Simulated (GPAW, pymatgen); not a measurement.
# Lattice constants of Al: measured and computed

Al in the cubic space group Fm3̄m, with a = 4.034 Å, as measured (doi:10.1021/jp102463p). The cell and the atoms were relaxed at zero pressure with three functionals in GPAW.

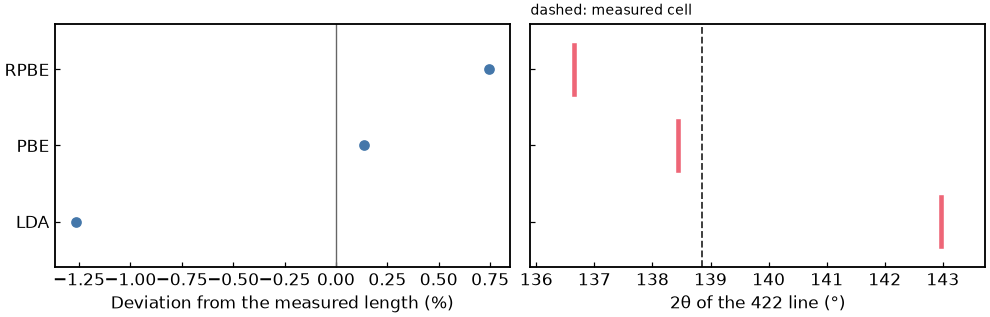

PBE comes closest to the measured volume (+0.4 %); LDA gives the smallest cell (−3.8 %) and RPBE the largest (+2.3 %). In a powder pattern that matters: with Cu Kα radiation (1.5418 Å) the (422) line stands at 138.86° for the measured cell and between 136.66° and 142.98° for the computed ones, a smaller cell giving the larger angle. The computed cells leave out thermal expansion and zero-point motion, which usually make a real cell slightly larger; the temperature of the measurement isn't recorded.

| functional | a (Å) | volume (%) |
| --- | --- | --- |
| measured | 4.034 |  |
| LDA | 3.983 | −3.8 |
| PBE | 4.039 | +0.4 |
| RPBE | 4.064 | +2.3 |

What the underlying runs cost (Al), on shared hosts:

| program | run | level | atoms | k-mesh | cutoff | hardware | wall time |
| --- | --- | --- | --- | --- | --- | --- | --- |
| pymatgen | X-ray powder pattern | – | – | – | – | 3 threads of Intel Xeon at 2.80GHz (Skylake/Cascade Lake) | 5.2 s |
| GPAW | relaxation | LDA | 1 | 14×14×14 | 700 eV | 4 MPI ranks of Arm Neoverse V1 | 12 s |
| GPAW | relaxation | PBE | 1 | 14×14×14 | 700 eV | 4 MPI ranks of Arm Neoverse V1 | 9.7 s |
| GPAW | relaxation | RPBE | 1 | 14×14×14 | 700 eV | 4 MPI ranks of Arm Neoverse V1 | 10 s |
